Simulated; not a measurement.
Single-point calculation of Al₃Ni₂

The run: single-point calculation of Al₃Ni₂ (5 atoms in the cell). Method and program: DFT PBEsol, scalar-relativistic, plane waves, PAW, spin-polarised.

The structure derives from a Materials Project entry. Figures and captions count atoms from 1; the log counts them from 0 in places.

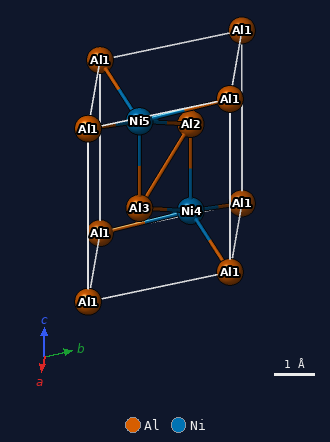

The structure (ball-and-stick view of the cell of the calculation, seen at an oblique angle; atoms are numbered from 1 in the order of the input). An atom can appear more than once, as a periodic image.

### Input
```yaml
crystal:
  lattice:
    - [3.9941957288, 0.0, 0.0]
    - [-1.9970978644, 3.4590749688, 0.0]
    - [0.0, 0.0, 4.880862]
  atoms:
    - { symbol: Al, position: [0.0, 0.0, 0.0] }
    - { symbol: Al, position: [0.33333333, 0.66666667, 0.648083] }
    - { symbol: Al, position: [0.66666667, 0.33333333, 0.351917] }
    - { symbol: Ni, position: [0.33333333, 0.66666667, 0.146572], spin: 2.0 }
    - { symbol: Ni, position: [0.66666667, 0.33333333, 0.853428], spin: 2.0 }
basis:
  ecutwfc: 420
kpoints:
  mp_grid: { grid: [6, 6, 4] }
hamiltonian:
  xc: pbesol
scf:
  occupations: { method: gaussian, width: 0.1 }
  lower_state_search: "off"
output:
  forces: true
  stress: true
  eigenvalues: true
  populations: true
magnetization:
  spin_polarized: true
```

Command:
```bash
dft run input.yaml --threads 2 --pin off --max-ram 5120MiB --backend cpu --events-out ev --progress --plain --runs-dir out
```

### What the program printed
```
Engine: dft, x86_64-unknown-linux-gnu
Pseudopotentials: kind: paw
Pseudopotential: Al, paw, valence charge 3, recommended cutoff 420 eV (normal), Al.paw
Pseudopotential: Ni, paw, valence charge 18, recommended cutoff 420 eV (normal), Ni.paw
Functional definition: PBEsol
  exchange = pbesol_x
  correlation = pbesol_c
Crystal: 5 atoms, lattice volume = 67.435 Å³
Basis set: ecut = 420 eV, 1337 PW (Γ), exchange–correlation on 54×54×72 points (8 copies of the dense FFT grid, shifted against one another)
Bands: 30, of which v1, the nominal top of the filled ones, is band 23 counted from 1 (22 counted from 0)
Symmetry: 12 space group operations
Space group: P-3m1 (ITA 164), of the structure as read, at distance tolerance 4.1e-5 Å
Magnetic group: BNS 164.85 (UNI 1315), of the structure as read, at distance tolerance 4.1e-5 Å
k-points: 24 of 144
Non-local potential: Al, projectors of the file, l = 0: 2, l = 1: 2, l = 2: 1
Non-local potential: Ni, projectors of the file, l = 0: 3, l = 1: 2, l = 2: 3, l = 3: 1
PAW form: soft (Blöchl's): semilocal exchange-correlation on the pseudo side does not see the compensation charge
PAW frozen core: Al, regenerated for the run's functional, and the local potential with it (the file was generated under x = pbe(κ = 0.804, μ = 0.2195149727645171), c = pbe(β = 0.06672455060314922))
PAW frozen core: Ni, regenerated for the run's functional, and the local potential with it (the file was generated under x = pbe(κ = 0.804, μ = 0.2195149727645171), c = pbe(β = 0.06672455060314922))
PAW one-centre angular grid: Al, 110 points (default); XC on 64 Gauss nodes
PAW one-centre angular grid: Ni, 590 points (default); XC on 64 Gauss nodes
Initial density: superposition of atomic densities (chi_scale 0.1, normalization cell)
Starting moments: Σ|m| = 4 μB on 2 of 5 sites
Initial wavefunctions: pseudopotential atomic-orbital guess
Functional: x = pbesol(κ = 0.804, μ = 0.12345679012345678), c = pbesol(β = 0.046)
SCF iter   1: F=—  HF=-13187.039929 eV  |F-HF|=—  |Δ(HF+E_count)|=         —  Δρ=1.77e-1 (↑8.71e-2 ↓1.77e-1)  dr2=9.07e0  dr2_m=1.05e1  M=0.346 μB ∫|m|=0.962 μB  β_m=0.30  ethr=3.10e-3  ⟨swp⟩=6.5  Hψ=6426  notcnv=0
preconditioner: auto → Kerker (q_TF=auto, 2.550 Å⁻¹)  [metal: Δε(μ)=0.016 eV  Ē_g=8.485 eV  σ=0.100 eV  W_gap=0.09  n_scr=20 (ndim 8)  ℏωp=24.4 eV  f_vac=0.000  D(μ)=2.13/eV (n_scr^D=20)]
spin=Collinear: Kerker preconditioning applied to the charge; magnetization (m = ρ↑ − ρ↓) channel mixes plain (no charge-response kernel on spin).
SCF iter   2: F=—  HF=-13186.237954 eV  |F-HF|=—  |Δ(HF+E_count)|=   8.02e-1  Δρ=1.35e-1 (↑1.35e-1 ↓1.07e-1)  dr2=1.78e0  dr2_m=8.81e0  M=0.553 μB ∫|m|=1.300 μB  β_m=0.30  ethr=3.10e-3  ⟨swp⟩=2.8  Hψ=2766  notcnv=0  defer=119
Mixer restart at iter 2: flushing history
spin-set hold released at iteration 2 (the charge has settled, or the pull on large starting moments outlasts its swing): the magnetisation degrees of freedom join the quasi-Newton model from the next iteration; the mixer history was flushed
SCF iter   3: F=—  HF=-13186.478749 eV  |F-HF|=—  |Δ(HF+E_count)|=   2.41e-1  Δρ=1.09e-1 (↑8.58e-2 ↓1.09e-1)  dr2=2.06e0  dr2_m=5.76e0  M=0.326 μB ∫|m|=0.985 μB  β_m=0.65  ethr=3.10e-3  ⟨swp⟩=2.5  Hψ=2506  notcnv=0  defer=124
SCF iter   4: F=—  HF=-13189.064828 eV  |F-HF|=—  |Δ(HF+E_count)|=    2.59e0  Δρ=1.35e-1 (↑1.35e-1 ↓8.67e-2)  dr2=2.04e1  dr2_m=3.75e-1  M=0.191 μB ∫|m|=0.526 μB  β_m=0.23  ethr=3.10e-3  ⟨swp⟩=4.1  Hψ=3118  notcnv=0  defer=124  recentre
SCF iter   5: F=—  HF=-13186.690669 eV  |F-HF|=—  |Δ(HF+E_count)|=    2.37e0  Δρ=5.75e-2 (↑5.75e-2 ↓4.42e-2)  dr2=4.74e-1  dr2_m=1.54e0  M=0.130 μB ∫|m|=0.625 μB  β_m=0.52  ethr=3.10e-3  ⟨swp⟩=3.0  Hψ=3226  notcnv=0  defer=122
SCF iter   6: F=—  HF=-13186.709822 eV  |F-HF|=—  |Δ(HF+E_count)|=   1.92e-2  Δρ=6.31e-3 (↑6.31e-3 ↓3.91e-3)  dr2=4.66e-2  dr2_m=1.90e-3  M=-0.018 μB ∫|m|=0.082 μB  β_m=0.76  ethr=1.05e-3  ⟨swp⟩=2.6  Hψ=2670  notcnv=0  defer=115
SCF iter   7: F=—  HF=-13186.705858 eV  |F-HF|=—  |Δ(HF+E_count)|=   3.96e-3  Δρ=1.60e-3 (↑9.77e-4 ↓1.60e-3)  dr2=1.92e-3  dr2_m=8.34e-4  M=0.002 μB ∫|m|=0.017 μB  β_m=0.82  ethr=1.03e-4  ⟨swp⟩=1.5  Hψ=1712  notcnv=0  defer=115
SCF iter   8: F=—  HF=-13186.706022 eV  |F-HF|=—  |Δ(HF+E_count)|=   1.64e-4  Δρ=9.00e-4 (↑9.00e-4 ↓8.77e-4)  dr2=1.59e-3  dr2_m=6.55e-7  M=0.000 μB ∫|m|=0.001 μB  β_m=0.91  ethr=4.27e-6  ⟨swp⟩=2.1  Hψ=1815  notcnv=0  defer=115
SCF iter   9: F=—  HF=-13186.705919 eV  |F-HF|=—  |Δ(HF+E_count)|=   1.03e-4  Δρ=2.93e-4 (↑2.20e-4 ↓2.93e-4)  dr2=1.71e-4  dr2_m=1.16e-6  M=0.000 μB ∫|m|=0.000 μB  β_m=0.84  ethr=3.53e-6  ⟨swp⟩=1.0  Hψ=1324  notcnv=0  defer=115
SCF iter  10: F=—  HF=-13186.705901 eV  |F-HF|=—  |Δ(HF+E_count)|=   1.76e-5  Δρ=1.29e-4 (↑1.17e-4 ↓1.29e-4)  dr2=2.50e-5  dr2_m=2.77e-7  M=0.000 μB ∫|m|=0.001 μB  β_m=0.92  ethr=3.80e-7  ⟨swp⟩=2.0  Hψ=1755  notcnv=0  defer=115
SCF iter  11: F=—  HF=-13186.705889 eV  |F-HF|=—  |Δ(HF+E_count)|=   1.18e-5  Δρ=3.78e-5 (↑8.99e-6 ↓3.78e-5)  dr2=9.22e-7  dr2_m=1.88e-7  M=0.000 μB ∫|m|=0.000 μB  β_m=0.89  ethr=5.55e-8  ⟨swp⟩=1.8  Hψ=1632  notcnv=0  defer=115
iter 12 did not close the SCF: its close was put off for a magnetic moment that had not settled (scf_convergence_deferred on its scf_iter line)
SCF iter  12: F=-13186.705889 eV  HF=-13186.705889 eV  |F-HF|=9.67e-9  |Δ(HF+E_count)|=   8.58e-8  Δρ=4.24e-6 (↑4.24e-6 ↓1.56e-6)  dr2=1.09e-8  dr2_m=3.27e-9  M=0.000 μB ∫|m|=0.000 μB  β_m=0.89  ethr=2.22e-10  ⟨swp⟩=9.2  Hψ=7024  notcnv=0
iter 13 did not close the SCF: its close was put off for a magnetic moment that had not settled (scf_convergence_deferred on its scf_iter line)
SCF iter  13: F=-13186.705889 eV  HF=-13186.705889 eV  |F-HF|=1.74e-9  |Δ(HF+E_count)|=   1.06e-9  Δρ=1.43e-6 (↑1.43e-6 ↓6.21e-7)  dr2=2.19e-9  dr2_m=1.30e-10  M=0.000 μB ∫|m|=0.000 μB  β_m=0.94  ethr=2.42e-11  ⟨swp⟩=2.0  Hψ=3655  notcnv=0
SCF iter  14: F=-13186.705889 eV  HF=-13186.705889 eV  |F-HF|=4.93e-10  |Δ(HF+E_count)|=  1.09e-10  Δρ=5.15e-7 (↑5.15e-7 ↓3.98e-7)  dr2=4.60e-10  dr2_m=2.41e-12  M=0.000 μB ∫|m|=0.000 μB  ethr=4.86e-12  ⟨swp⟩=1.0  Hψ=2974  notcnv=0
WARN: the starting moments were not kept: the SCF closed with an absolute magnetisation of 1.8e-6 μB, where they sum to 4 μB in size (2 sites). That is at most 0.1 of that sum. Measured as dr2_m measures the in/out step, that magnetisation stands 1.0e-12 eV from none, at or under the dr2_threshold of 1.0e-7 eV: it is no larger than a step whose dr2_m would equal this threshold. The system may hold no moment; this SCF shows only that its start led to no more than that. To try another start: raise the starting moments (crystal.atoms[].spin, magnetization.per_species, magnetization.initial_magnetization, or on a non-collinear deck that types none of these the spinor_matrix: blocks that start its atoms; where the total moment is fixed, keep their sum and leave initial_magnetization as it is; typed ones take the place of any that the run laid by itself, positive ones on a crystal's lanthanoids without a Hubbard term where scf.initial_density.shell_occupations: [] is typed) or, if the notice of its spin-set hold's release reads "site moments contracting" or "site moments show no strong build", lengthen the hold (scf.mixing.spin_hold: { on: { confirm: 4 } }). Each may lead to a state that holds a moment. A second SCF, from the converged charge density, with the starting moments and any scf.initial_density.shell_occupations laid on it anew, would have followed, and was not run: the deck does not ask for one (magnetization.retry_lost_moments is false, the default). To let it run, set magnetization.retry_lost_moments: true and run the deck again, where that key's refused combinations let it; where memory then withholds it, that run's warning says so.
SCF 1 converged in 14 iterations: F = -13186.705889 eV  dr2 = 4.60e-10
  greatest PAW one-centre occupation: 1.001 electrons in one spin orbital (limit 2), on the Ni atom at site 4 (counted from 0), in its partial waves of l = 1
```

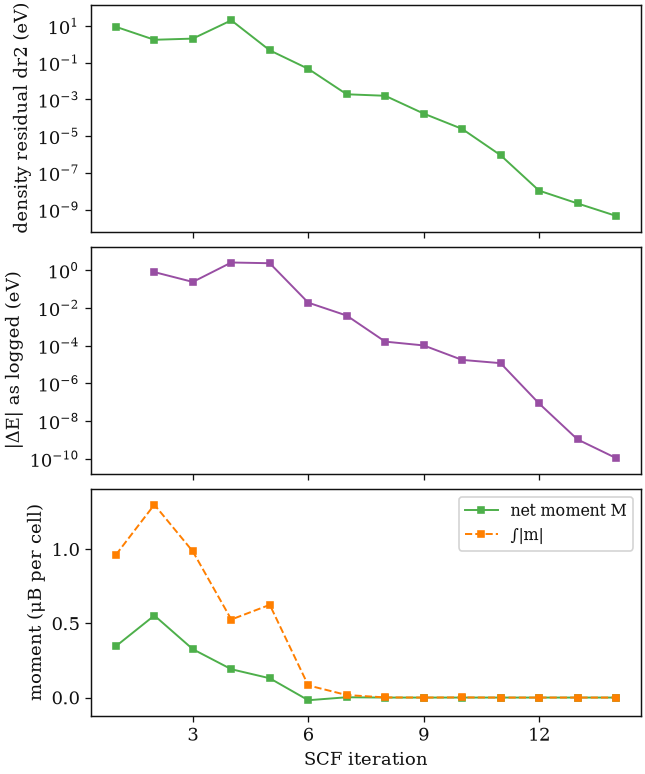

Convergence of the self-consistent field: density residual dr2, size of the energy change and magnetic moment against the SCF iteration. The residual comes down, with one marked jump up, by a factor of about 10, at step 4. The net moment goes from 0.3 to 0.0 μB per cell, and ∫|m| falls to zero.

```
SCF converged after 14 iterations
Magnetization: 0.0000 μB (22.5000 up, 22.5000 down)
Absolute magnetization: 0.0000 μB (∫|ρ↑−ρ↓|, with the PAW one-centre terms)
Spin contamination: 0.0000 ħ² per cell (⟨S²⟩ above its minimum at these occupations)
Per-site moments (μB) at R_I (Å): [(1.6992880929137196e-7, 0.9959684480688373), (8.40751573579272e-8, 1.0036356072261752), (8.407515756455734e-8, 1.0036356072261752), (-3.896111200989549e-7, 0.9959684480688373), (-3.8961112026649466e-7, 0.9959684480688373)]
Free energy (F): -13186.705889 eV
Harris-Foulkes:  -13186.705889 eV  (|F-HF|=4.93e-10)
Internal energy: -13186.700903 eV  (E = F + TS)
E sigma→0 (E₀):  -13186.703396 eV
Entropy (-TS):   -0.004987 eV (-0.997 meV/atom)
Fermi energy:    11.434574 eV
--- Per-component energies (eV) ---
  E_band       = -760.596077
  E_kinetic    = 645.533244
  E_local      = -10236.091383  (includes V_loc(G=0)·N_el)
  E_nonlocal   = 1301.941530
  E_hartree    = 4450.228547
  E_xc         = -291.387109
  E_vxc        = -311.687911  (∫ρ·V_xc dr)
  E_paw        = -4555.632388  (= ΣΔE_a)
  E_vpaw       = -1060.746829  (= ΣTr[D̂ρ^β])
  E_aug_tail   = 0.000998  (compensation charges beyond the density's cutoff)
  E_ewald      = -4501.746336
  E_core_change = 0.451995  (= ΣΔE_core)
  E_smearing   = -0.004987  (= −TS)
  E_closure    = 0.000000  (closes the sum)
  Σ components = -13186.705889   (vs F -13186.705889, Δ=0.00e0)
--- Forces (eV/Å), atoms counted from 1 ---
  atom   1  Al    -0.00000000    -0.00000000     0.00000000
  atom   2  Al    -0.00000000     0.00000000    -0.00761871
  atom   3  Al     0.00000000    -0.00000000     0.00761871
  atom   4  Ni    -0.00000000    -0.00000000    -0.01876177
  atom   5  Ni    -0.00000000     0.00000000     0.01876177
  max |Σ_I F_I| component: 3.70e-17 eV/Å
--- Stress (GPa, compression-positive) ---
        1.137001       0.000000       0.000000
        0.000000       1.137001       0.000000
        0.000000       0.000000      -2.109647
  P = ⅓ Tr σ = 0.0548 GPa (0.548 kbar)
--- Band table (eV; the first three rows and the last of 48) ---
  k-point 0 ↑: bands = ["-91.7746", "-91.7694", "-52.3651", "-52.3501", "-52.3156", "-52.3156", "-52.2944", "-52.2944", "0.7024", "6.0155", "6.4077", "7.7166", "7.7166", "8.2943", "8.2943", "9.1802", "9.1802", "9.5458", "9.6368", "9.6368", "9.9937", "12.5936", "12.5936", "14.4937", "14.4937", "15.6988", "16.0545", "18.1908", "18.1908", "18.2226"]
  k-point 1 ↑: bands = ["-91.7746", "-91.7694", "-52.3651", "-52.3502", "-52.3155", "-52.3155", "-52.2944", "-52.2944", "1.0767", "4.1712", "7.4201", "7.6711", "7.6711", "8.2466", "8.2466", "9.2917", "9.2917", "9.3117", "9.6442", "9.6442", "11.7746", "12.9995", "12.9995", "14.6186", "14.6186", "15.7147", "16.1592", "16.4105", "16.4105", "17.0519"]
  k-point 2 ↑: bands = ["-91.7746", "-91.7694", "-52.3650", "-52.3503", "-52.3155", "-52.3155", "-52.2944", "-52.2944", "1.8613", "2.7387", "7.6298", "7.6298", "7.6957", "8.1996", "8.1996", "9.2780", "9.5163", "9.5163", "9.5298", "9.5298", "14.0431", "14.0431", "14.1619", "14.1619", "14.4927", "15.4815", "15.7086", "15.7086", "15.8686", "15.8686"]
  k-point 23 ↓: bands = ["-91.7720", "-91.7720", "-52.3603", "-52.3603", "-52.3189", "-52.3026", "-52.3026", "-52.2915", "5.4573", "5.6531", "5.6531", "6.0934", "6.0934", "6.8861", "8.6088", "8.6088", "8.6988", "9.3396", "9.4924", "9.4924", "9.6540", "9.9184", "9.9184", "11.1733", "17.1716", "18.0272", "18.0272", "19.2020", "19.2020", "19.8192"]
--- Löwdin populations: 5 sites ---
  site symbol       q [e]    m [muB]
     0     Al      3.2028     0.0000
     1     Al      3.1653     0.0000
     2     Al      3.1653     0.0000
     3     Ni     17.5418    -0.0000
     4     Ni     17.5418    -0.0000
  spilling = 0.008513 (of n_electrons = 45.000000)
```

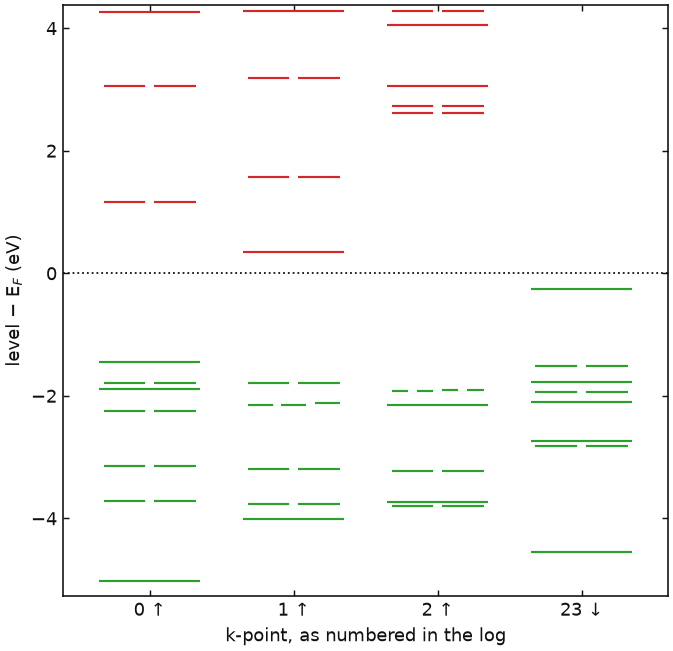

Kohn–Sham levels near the Fermi level (dotted) at the few k-points that the log prints; levels within 0.02 eV of each other stand side by side. The system is metallic on the full mesh.

### Key numbers

- outcome: converged
- space group (tolerance 0.01 Å): P-3m1 (164)
- electrons treated: 45
- free energy: −13186.7059 eV
- Fermi energy: 11.435 eV
- gap on the k-point mesh: none (metallic)
- net moment of the cell: 0.00 μB
- integrated absolute moment: 0.00 μB
- pressure: 0.05 GPa
- largest force (length of the vector): 0.019 eV/Å
- hardware: 2 threads of AMD EPYC (Zen 5), 32 GiB of memory available, shared host
- wall time: 1.8 s (CPU time 3.3 s)
- peak memory: 0.44 GiB

### Remarks

Warnings of the run: some starting moments were not kept.
